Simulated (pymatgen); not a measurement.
# EuAl₂Si₂ seen with X-rays and with neutrons

EuAl₂Si₂ in the trigonal space group P3̄m1; a = 4.181 Å and c = 7.259 Å. Both patterns were computed from this one structure by kinematic theory, for Cu Kα radiation (1.5418 Å) and neutrons of 1.1545 Å (nuclear scattering alone). The axis d doesn’t depend on the wavelength, so lines of the same planes stand at the same place.

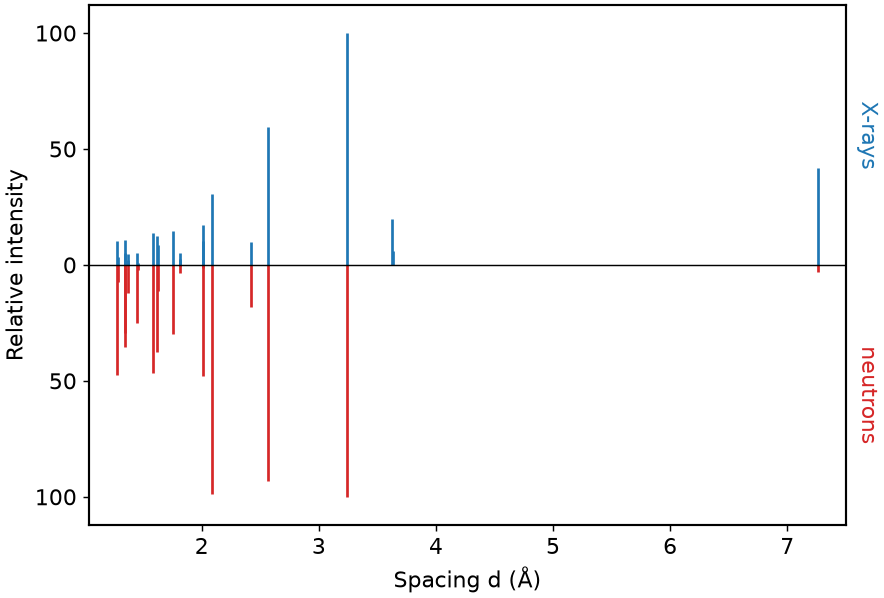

(011), at d = 3.240 Å, is the strongest line with both in the range shown. (110) goes from 31 % with X-rays to 99 % with neutrons. (001) goes from 42 % with X-rays to 3 % with neutrons. X-rays scatter from electrons, so Eu with 63 of them outweighs Al with 13, and the atoms' scattering falls off towards small d. Neutrons scatter from nuclei, without such a fall-off, and with scattering lengths that have nothing to do with the number of electrons: 7.2 fm for Eu, 4.1 fm for Si and 3.4 fm for Al. The X-ray pattern was computed with B factors of 1.1 to 1.6 Å², the neutron pattern with B factors of 0.2 to 0.4 Å². Both patterns are scaled to their strongest line in the range shown; lines under about 0.5 % are missing.

Run times and hardware (pymatgen, EuAl2Si2), all on 1 thread of Arm Neoverse V1, shared host:

| run | wall time |
| --- | --- |
| X-ray powder pattern | 1.5 s |
| neutron powder pattern | 1.5 s |
